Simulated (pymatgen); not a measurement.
# Simulated neutron powder pattern of Lu

Lu, hexagonal, space group P6₃/mmc (No. 194); a = 3.503 Å and c = 5.551 Å. The neutron powder pattern was calculated from the crystal structure from 0° to 150° for neutrons of 2.41 Å (kinematic theory, the nuclei alone scatter, a B factor of 0.5 Å²). Lines under 1 % of the strongest are left out.

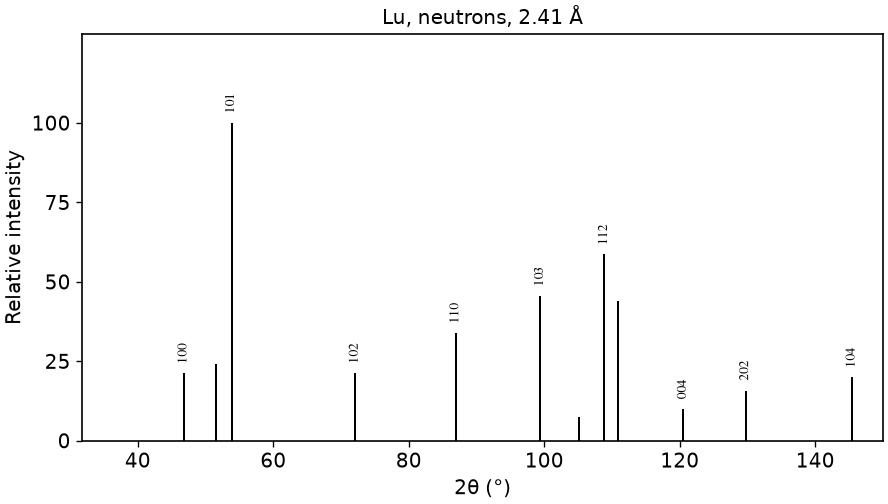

The strongest line is (101) at 2θ = 53.83°, which by Bragg's law belongs to a spacing of 2.662 Å. The next strongest, (112) at 108.88°, reaches 59 % of it. (101) gathers 12 equivalent planes, which helps it to its height in a powder. The lines (002) and (004) are orders of reflection by the same planes, stacked along the long c axis.

Measured cost: 2.4 s on 1 thread of Arm Neoverse N1, shared host (pymatgen, neutron powder pattern, Lu).
